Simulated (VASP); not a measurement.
# A VASP study of ZrS2 (r2SCAN): structure first, properties next, part 4 of 5

How well does r2SCAN reproduce what experiment finds for ZrS2? The cell is relaxed first, and properties follow on it. The start is a computed cell from the Materials Project.

VASP 6.6.1; r2SCAN; plane waves and PAW (Zr_sv, S).

So far, gap on the k-mesh (eV): step 2 (relaxing cell and atoms (r2SCAN)) 1.45; step 5 (total and projected DOS (r2SCAN)) 1.39; step 7 (volume scan with r2SCAN) 1.41.

## (8) Volume scan with r2SCAN (run 2)

INCAR reads:

```
SYSTEM = ZrS2
PREC = Accurate
ENCUT = 400
EDIFF = 1E-06
NELM = 100
ISMEAR = 0
SIGMA = 0.05
LREAL = .FALSE.
ALGO = Normal
METAGGA = R2SCAN
LASPH = .TRUE.
NBANDS = 18
LORBIT = 11
LWAVE = .FALSE.
LCHARG = .FALSE.
KPAR = 2
ISIF = 2
```

POSCAR reads:

```
ZrS2
1.0
    3.6431810301      0.0000000000      0.0000000000
   -1.8215905150      3.1550873226      0.0000000000
    0.0000000000      0.0000000000      5.9786052258
Zr S
1 2
Direct
    0.0000000000      0.0000000000      0.0000000000
    0.6666666700      0.3333333300      0.7632653342
    0.3333333300      0.6666666700      0.2367346658
```

KPOINTS reads:

```
Automatic mesh
0
Gamma
6 6 3
0 0 0
```

The projector-augmented-wave data sets are Zr_sv and S (PBE family, release 64).

Started as:

```
mpirun -np 2 vasp_std
```

Output:

```text
[... set-up lines as in an earlier step ...]
 entering main loop
       N       E                     dE             d eps       ncg     rms          rms(c)
DAV:   1     0.124252104281E+03    0.12425E+03   -0.10637E+04   612   0.103E+03
DAV:   2    -0.448842560815E+02   -0.16914E+03   -0.16503E+03   792   0.275E+02
DAV:   3    -0.540464799798E+02   -0.91622E+01   -0.91187E+01  1066   0.576E+01
DAV:   4    -0.542264951344E+02   -0.18002E+00   -0.17964E+00   876   0.764E+00
DAV:   5    -0.542311933949E+02   -0.46983E-02   -0.46967E-02   954   0.995E-01    0.188E+01
DAV:   6    -0.441108469494E+02    0.10120E+02   -0.69248E+00   846   0.192E+01    0.851E+00
DAV:   7    -0.440811075961E+02    0.29739E-01   -0.81770E-01   778   0.601E+00    0.401E+00
DAV:   8    -0.441161524412E+02   -0.35045E-01   -0.13982E-01   876   0.216E+00    0.887E-01
DAV:   9    -0.441181568821E+02   -0.20044E-02   -0.17326E-02   778   0.852E-01    0.514E-01
DAV:  10    -0.441186663198E+02   -0.50944E-03   -0.18377E-03   892   0.298E-01    0.245E-01
DAV:  11    -0.441187570733E+02   -0.90753E-04   -0.42103E-04   754   0.144E-01    0.668E-02
DAV:  12    -0.441187914588E+02   -0.34385E-04   -0.43882E-05   702   0.523E-02    0.239E-02
DAV:  13    -0.441187934610E+02   -0.20022E-05   -0.38954E-06   798   0.135E-02    0.809E-03
DAV:  14    -0.441187919858E+02    0.14752E-05   -0.60014E-07   412   0.667E-03    0.149E-03
DAV:  15    -0.441187921942E+02   -0.20838E-06   -0.58256E-08   372   0.185E-03
   1 F= -.44118792E+02 E0= -.44118792E+02  d E =-.356832E-18
```

Run time: 44 s. Hardware: 2 MPI ranks of AMD EPYC 7R43, shared host; peak memory 0.25 GiB; 84 s of CPU time.

From OUTCAR (step 8):

```text
   ENCUT  =  400.0 eV  29.40 Ry    5.42 a.u.   5.94  5.94  9.75*2*pi/ulx,y,z

   NELECT =      24.0000    total number of electrons

 E-fermi :   4.5169

 k-point     1 :       0.0000    0.0000    0.0000
  band No.  band energies     occupation
    ...
      8       1.2317      2.00000
      9       1.2317      2.00000
     10       4.1650      2.00000
     11       4.1650      2.00000
     12       4.1822      2.00000
     13       6.1770      0.00000
     14       6.1770      0.00000
     15       7.1362      0.00000
     16       9.8121      0.00000
     17       9.8121      0.00000
    ...

  Total        1.8810102      1.8810102      1.5553294      0.0000000      0.0000000      0.0000000
  in kB       43.8540523     43.8540523     36.2610991      0.0000000      0.0000000      0.0000000
  external PRESSURE =      41.3230679 kB  Pullay stress =       0.0000000 kB

 POSITION                                       TOTAL-FORCE (eV/Angst)
 -----------------------------------------------------------------------------------
      0.00000      0.00000      0.00000        -0.000000      0.000000      0.000000
      1.82159      1.05170      4.56326        -0.000000     -0.000000     -0.513641
     -0.00000      2.10339      1.41534         0.000000      0.000000      0.513641
 -----------------------------------------------------------------------------------
    total drift:                                0.000000      0.000000     -0.000000

  FREE ENERGIE OF THE ION-ELECTRON SYSTEM (eV)
  ---------------------------------------------------
  free  energy   TOTEN  =       -44.1187921942 eV

  energy  without entropy=      -44.1187921942  energy(sigma->0) =      -44.11879219

[... 4 parts as in an earlier step ...]

[... 12 further parts left out ...]
```

This step gave:

| Property | Result |
| --- | --- |
| electronic steps | 15 |
| free energy (TOTEN) | -44.12 eV |
| Fermi energy | 4.517 eV |
| pressure | 4.132 GPa |
| gap on the k-mesh | 1.428 eV |
| least direct gap on the k-mesh | 1.995 eV |

Force by atom:

```csv
atom,x (eV/Å),y (eV/Å),z (eV/Å),size
Zr1,0.000,0.000,0.000,0.000
S2,0.000,0.000,-0.514,0.514
S3,0.000,0.000,0.514,0.514
```

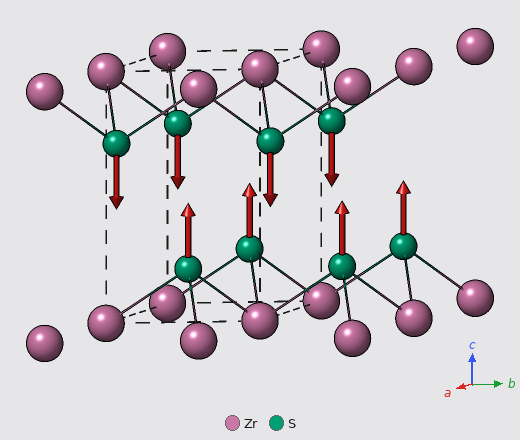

Force as arrows, the longest 0.514 eV/Å. Bonds to atoms that aren't drawn are left out. 2×2×1 cells are drawn. Some periodic images of atoms are drawn too.

The pressure falls from 6.54 to 4.13 GPa.

## (9) Volume scan with r2SCAN (run 3)

INCAR is that of step 8.

POSCAR reads:

```
ZrS2
1.0
    3.6683072105      0.0000000000      0.0000000000
   -1.8341536052      3.1768472331      0.0000000000
    0.0000000000      0.0000000000      6.0198382890
Zr S
1 2
Direct
    0.0000000000      0.0000000000      0.0000000000
    0.6666666700      0.3333333300      0.7632653342
    0.3333333300      0.6666666700      0.2367346658
```

KPOINTS is that of step 8.

Started as:

```
mpirun -np 2 vasp_std
```

Output:

```text
[... set-up lines as in an earlier step ...]
 entering main loop
       N       E                     dE             d eps       ncg     rms          rms(c)
DAV:   1     0.115705740479E+03    0.11571E+03   -0.10708E+04   612   0.104E+03
DAV:   2    -0.459362114950E+02   -0.16164E+03   -0.15830E+03   850   0.266E+02
DAV:   3    -0.541479615739E+02   -0.82118E+01   -0.81791E+01  1036   0.545E+01
DAV:   4    -0.543029919029E+02   -0.15503E+00   -0.15472E+00   868   0.709E+00
[...]
DAV:  13    -0.441466511646E+02   -0.40778E-05   -0.61457E-06   794   0.172E-02    0.854E-03
DAV:  14    -0.441466492719E+02    0.18927E-05   -0.95154E-07   484   0.801E-03    0.227E-03
DAV:  15    -0.441466493421E+02   -0.70157E-07   -0.89771E-08   374   0.235E-03
   1 F= -.44146649E+02 E0= -.44146649E+02  d E =-.176056E-28
```

Run time: 43 s. Hardware: 2 MPI ranks; peak memory 0.25 GiB.

Parts of OUTCAR (step 9):

```text
  Total        0.9004252      0.9004252      0.7650695      0.0000000      0.0000000     -0.0000000
  in kB       20.5641797     20.5641797     17.4728856      0.0000000      0.0000000     -0.0000000
  external PRESSURE =      19.5337483 kB  Pullay stress =       0.0000000 kB

 POSITION                                       TOTAL-FORCE (eV/Angst)
 -----------------------------------------------------------------------------------
      0.00000      0.00000      0.00000        -0.000000      0.000000      0.000000
      1.83415      1.05895      4.59473         0.000000     -0.000000     -0.248813
     -0.00000      2.11790      1.42510        -0.000000      0.000000      0.248813
 -----------------------------------------------------------------------------------
    total drift:                                0.000000      0.000000     -0.000000

  FREE ENERGIE OF THE ION-ELECTRON SYSTEM (eV)
  ---------------------------------------------------
  free  energy   TOTEN  =       -44.1466493421 eV

  energy  without entropy=      -44.1466493421  energy(sigma->0) =      -44.14664934

[... 1 part as in an earlier step ...]

[... 2 further parts left out ...]
[key lines of the parts left out:]
E-fermi :   4.3946
```

The pressure falls from 4.13 to 1.95 GPa.

The run ends at a pressure of 1.95 GPa, with forces up to 0.25 eV/Å.

## (10) Volume scan with r2SCAN (run 4)

INCAR is that of step 9.

POSCAR reads:

```
ZrS2
1.0
    3.6930938219      0.0000000000      0.0000000000
   -1.8465469109      3.1983130683      0.0000000000
    0.0000000000      0.0000000000      6.0605141059
Zr S
1 2
Direct
    0.0000000000      0.0000000000      0.0000000000
    0.6666666700      0.3333333300      0.7632653342
    0.3333333300      0.6666666700      0.2367346658
```

KPOINTS is that of step 9.

Started as:

```
mpirun -np 2 vasp_std
```

Output:

```text
[... set-up lines as in an earlier step ...]
 entering main loop
       N       E                     dE             d eps       ncg     rms          rms(c)
DAV:   1     0.117987782298E+03    0.11799E+03   -0.10658E+04   612   0.103E+03
DAV:   2    -0.455405397353E+02   -0.16353E+03   -0.16054E+03   826   0.266E+02
DAV:   3    -0.541936680490E+02   -0.86531E+01   -0.86121E+01  1006   0.561E+01
DAV:   4    -0.543629783813E+02   -0.16931E+00   -0.16879E+00   882   0.738E+00
DAV:   5    -0.543682116688E+02   -0.52333E-02   -0.52296E-02   968   0.989E-01    0.173E+01
DAV:   6    -0.441333122219E+02    0.10235E+02   -0.71299E+00   836   0.193E+01    0.803E+00
[... 2 cycles as in an earlier step ...]
DAV:   9    -0.441551019699E+02   -0.20732E-02   -0.21923E-02   784   0.946E-01    0.519E-01
[... 1 cycle as in an earlier step ...]
DAV:  11    -0.441559038275E+02   -0.10673E-03   -0.63979E-04   728   0.178E-01    0.787E-02
[... 1 cycle as in an earlier step ...]
DAV:  13    -0.441559461326E+02   -0.30739E-05   -0.81137E-06   814   0.202E-02    0.102E-02
DAV:  14    -0.441559463057E+02   -0.17308E-06   -0.10588E-06   532   0.822E-03
   1 F= -.44155946E+02 E0= -.44155946E+02  d E =-.420635E-19
```

The job ended after 41 s (2 MPI ranks; peak memory 0.25 GiB; 78 s of CPU time).

OUTCAR, selected parts (step 10):

```text
  Total       -0.0229520     -0.0229520      0.0203399     -0.0000000      0.0000000     -0.0000000
  in kB       -0.5137011     -0.5137011      0.4552371     -0.0000000      0.0000000     -0.0000000
  external PRESSURE =      -0.1907217 kB  Pullay stress =       0.0000000 kB

 POSITION                                       TOTAL-FORCE (eV/Angst)
 -----------------------------------------------------------------------------------
      0.00000      0.00000      0.00000        -0.000000      0.000000      0.000000
      1.84655      1.06610      4.62578        -0.000000      0.000000     -0.002108
     -0.00000      2.13221      1.43473         0.000000      0.000000      0.002108
 -----------------------------------------------------------------------------------
    total drift:                                0.000000      0.000000     -0.000000

[... 4 parts as in an earlier step ...]

[... 1 further part left out ...]
[key lines of the parts left out:]
E-fermi :   4.1164
```

The pressure falls from 1.95 to -0.02 GPa.

The run ends at a pressure of -0.02 GPa, with forces up to 0.0021 eV/Å.

## (11) Volume scan with r2SCAN (run 5)

INCAR is that of step 10.

POSCAR reads:

```
ZrS2
1.0
    3.7175521097      0.0000000000      0.0000000000
   -1.8587760548      3.2194945668      0.0000000000
    0.0000000000      0.0000000000      6.1006511306
Zr S
1 2
Direct
    0.0000000000      0.0000000000      0.0000000000
    0.6666666700      0.3333333300      0.7632653342
    0.3333333300      0.6666666700      0.2367346658
```

KPOINTS is that of step 10.

Started as:

```
mpirun -np 2 vasp_std
```

Output:

```text
[... set-up lines as in an earlier step ...]
 entering main loop
       N       E                     dE             d eps       ncg     rms          rms(c)
DAV:   1     0.115090837306E+03    0.11509E+03   -0.10550E+04   612   0.102E+03
DAV:   2    -0.455245732460E+02   -0.16062E+03   -0.15730E+03   814   0.263E+02
DAV:   3    -0.542557184165E+02   -0.87311E+01   -0.86938E+01  1080   0.559E+01
DAV:   4    -0.544089489541E+02   -0.15323E+00   -0.15285E+00   864   0.708E+00
[...]
DAV:  12    -0.441484346701E+02   -0.49210E-04   -0.10553E-04   668   0.759E-02    0.325E-02
DAV:  13    -0.441484375597E+02   -0.28896E-05   -0.10908E-05   872   0.218E-02    0.111E-02
DAV:  14    -0.441484380018E+02   -0.44214E-06   -0.16970E-06   558   0.957E-03
   1 F= -.44148438E+02 E0= -.44148438E+02  d E =-.224292E-29
```

It took 39 s on 2 MPI ranks; peak memory 0.25 GiB; 76 s of CPU time.

From OUTCAR (step 11):

```text
  Total       -0.8906336     -0.8906336     -0.6811752     -0.0000000      0.0000000      0.0000000
  in kB      -19.5428865    -19.5428865    -14.9468088     -0.0000000      0.0000000      0.0000000
  external PRESSURE =     -18.0108606 kB  Pullay stress =       0.0000000 kB

 POSITION                                       TOTAL-FORCE (eV/Angst)
 -----------------------------------------------------------------------------------
      0.00000      0.00000      0.00000        -0.000000      0.000000     -0.000000
      1.85878      1.07316      4.65642        -0.000000      0.000000      0.227249
     -0.00000      2.14633      1.44424         0.000000     -0.000000     -0.227249
 -----------------------------------------------------------------------------------
    total drift:                                0.000000      0.000000     -0.000000

  FREE ENERGIE OF THE ION-ELECTRON SYSTEM (eV)
  ---------------------------------------------------
  free  energy   TOTEN  =       -44.1484380018 eV

  energy  without entropy=      -44.1484380018  energy(sigma->0) =      -44.14843800

[... 1 part as in an earlier step ...]

[... 2 further parts left out ...]
[key lines of the parts left out:]
E-fermi :   4.0078
```

The pressure falls from -0.02 to -1.80 GPa.

The run ends at a pressure of -1.80 GPa, with forces up to 0.23 eV/Å.

## (12) Volume scan with r2SCAN (run 6)

INCAR is that of step 11.

POSCAR reads:

```
ZrS2
1.0
    3.7416927348      0.0000000000      0.0000000000
   -1.8708463674      3.2404009615      0.0000000000
    0.0000000000      0.0000000000      6.1402668584
Zr S
1 2
Direct
    0.0000000000      0.0000000000      0.0000000000
    0.6666666700      0.3333333300      0.7632653342
    0.3333333300      0.6666666700      0.2367346658
```

KPOINTS is that of step 11.

Started as:

```
mpirun -np 2 vasp_std
```

Output:

```text
[... set-up lines as in an earlier step ...]
 entering main loop
       N       E                     dE             d eps       ncg     rms          rms(c)
DAV:   1     0.115014379523E+03    0.11501E+03   -0.10657E+04   620   0.102E+03
DAV:   2    -0.458761427121E+02   -0.16089E+03   -0.15792E+03   824   0.261E+02
DAV:   3    -0.542060692512E+02   -0.83299E+01   -0.82935E+01  1024   0.544E+01
DAV:   4    -0.544398519412E+02   -0.23378E+00   -0.23313E+00   914   0.799E+00
[...]
DAV:  12    -0.441257801522E+02   -0.45245E-04   -0.11630E-04   670   0.772E-02    0.341E-02
DAV:  13    -0.441257845620E+02   -0.44098E-05   -0.15289E-05   898   0.260E-02    0.155E-02
DAV:  14    -0.441257851022E+02   -0.54017E-06   -0.22716E-06   568   0.104E-02
   1 F= -.44125785E+02 E0= -.44125785E+02  d E =-.320605E-19
```

Run time: 40 s. Hardware: 2 MPI ranks; peak memory 0.26 GiB.

Parts of OUTCAR (step 12):

```text
  Total       -1.7078236     -1.7078236     -1.3419049      0.0000000      0.0000000      0.0000000
  in kB      -36.7535645    -36.7535645    -28.8787380      0.0000000      0.0000000      0.0000000
  external PRESSURE =     -34.1286224 kB  Pullay stress =       0.0000000 kB

 POSITION                                       TOTAL-FORCE (eV/Angst)
 -----------------------------------------------------------------------------------
      0.00000      0.00000      0.00000        -0.000000      0.000000      0.000000
      1.87085      1.08013      4.68665         0.000000      0.000000      0.440874
     -0.00000      2.16027      1.45361        -0.000000      0.000000     -0.440874
 -----------------------------------------------------------------------------------
    total drift:                                0.000000      0.000000     -0.000000

  FREE ENERGIE OF THE ION-ELECTRON SYSTEM (eV)
  ---------------------------------------------------
  free  energy   TOTEN  =       -44.1257851022 eV

  energy  without entropy=      -44.1257851022  energy(sigma->0) =      -44.12578510

[... 1 part as in an earlier step ...]

[... 2 further parts left out ...]
[key lines of the parts left out:]
E-fermi :   3.7392
```

The pressure falls from -1.80 to -3.41 GPa.

The run ends at a pressure of -3.41 GPa, with forces up to 0.44 eV/Å.

[end of part 4 of 5]

[Lines on the potential files, build, host, timing and source positions are cut from VASP's logs without a mark.]

[Logs are printed without paths, hosts, clocks, repeated set-up lines and the standing remarks that a program may print on its own settings, such as how far it seeks lower states.]

[Hosts, paths, dates, database ids (printed as entryN), source tags and the programs' standing remarks are cut or masked in the printed files.]

[A measured line is paired with the nearest computed mode of its activity, which favours agreement.]

[In band tables of VASP the shares of atoms and orbitals are scaled to a sum of 1 inside the atoms' spheres.]
